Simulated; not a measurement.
Single-point calculation, with input and output: CHBF (charge +1)

System: CHBF, charge +1.
Method: RKS wB97M-V/def2-TZVPP.

The geometry comes from this level: PBE0-D4/def2-TZVP.

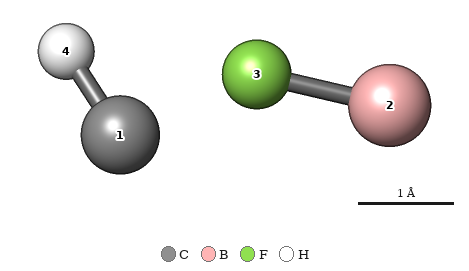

The structure (ball-and-stick view, seen at a tilt; atoms are numbered from 1 in the order of the input). Bond lengths as drawn: B–F 1.44 Å and C–H 1.12 Å.

### Input file
```yaml
crystal:
  periodic: [false, false, false]
  atoms:
    - {symbol: C, position_ang: [-0.163066, 1.031368, 0.336666]}
    - {symbol: B, position_ang: [-0.387866, -1.864426, 0.274433]}
    - {symbol: F, position_ang: [0.042276, -0.551410, -0.121899]}
    - {symbol: H, position_ang: [0.508668, 1.384458, -0.489199]}
basis:
  gaussian: {orbitals: def2-TZVPP}
total_charge: 1
hamiltonian: {xc: {name: wB97M-V}}
```

Launch command:
```bash
dft run in.yaml --threads 2 --pin off --events-out ev --progress --plain --max-ram 4352MiB
```

### Output
```
Functional definition: wB97M-V
  name "wB97M-V"
  cite "Mardirossian & Head-Gordon, J. Chem. Phys. 144, 214110 (2016) doi:10.1063/1.4952647"
  cite "Becke, J. Chem. Phys. 107, 8554 (1997) doi:10.1063/1.475007"
  cite "Vydrov & Van Voorhis, J. Chem. Phys. 133, 244103 (2010) doi:10.1063/1.3521275"
  # Of w^i u^j: cxij and so on, Table III.
  parameter omega = 0.3/bohr
  parameter cx = 0.15
  parameter cx01 = 1.007
  parameter cx10 = 0.259
  parameter css00 = 0.443
  parameter css04 = -1.437
  parameter css10 = -4.535
  parameter css20 = -3.390
  parameter css43 = 4.278
  parameter cos00 = 1.000
  parameter cos10 = 1.358
  parameter cos20 = 2.924
  parameter cos21 = -8.812
  parameter cos60 = -1.390
  parameter cos61 = 9.142
  parameter b = 6.0
  parameter c = 0.01
  gx(w, u) = 1 - cx + cx01*u + cx10*w
  gss(w, u) = css00 + css04*u^4 + css10*w + css20*w^2 + css43*w^4*u^3
  gos(w, u) = cos00 + cos10*w + (cos20 + cos21*u)*w^2 + (cos60 + cos61*u)*w^6
  exchange = spin_sum(e_x_unif_sr(omega)*gx(b97_w, b97_u_x)) + cx*exact_x_sr(omega) + exact_x_lr(omega)
  correlation = spin_sum(e_c_pw_mod_same_spin*gss(b97_w, b97_u_same))
      + integral(e_c_pw_mod_opposite_spin*gos(b97_w_opposite, b97_u_opposite)) + vv10(b, c)
564 factors; their error is unknown
133 factors; integrals over basis functions are off by at most 2.7e-5 eV
mean field evaluation 1: about -4422.8577 eV, gradient 7.2e1 eV
mean field evaluation 2: about -4413.3450 eV, gradient 1.1e2 eV
mean field evaluation 4: about -4430.1214 eV, gradient 1.2e0 eV
mean field evaluation 8: about -4430.1323 eV, gradient 4.1e-2 eV
mean field evaluation 16: about -4430.1286 eV, gradient 8.7e-5 eV
mean field -4430.12857549 eV, -162.8042223002 hartree, gradient 8.7e-5 eV, S^2 0.000000; 0 other end points of the search recorded, 0 dependent functions left out
reference -4430.12861903 eV, -162.8042239002 hartree; 10, 10 occupied and 97, 97 virtual orbitals, 564 factors
Total energy: -4430.12861903 eV, -162.8042239002 hartree
```

### Results in brief

| quantity | value |
| --- | --- |
| outcome | converged |
| total energy | −4430.1286 eV |
| SCF solution under orbital rotations | stable |
| hardware | 2 threads of Arm Neoverse V1, 95 GiB of memory available, shared host |
| wall time | 2.5 s (CPU time 4.8 s) |
| peak memory | 0.17 GiB |
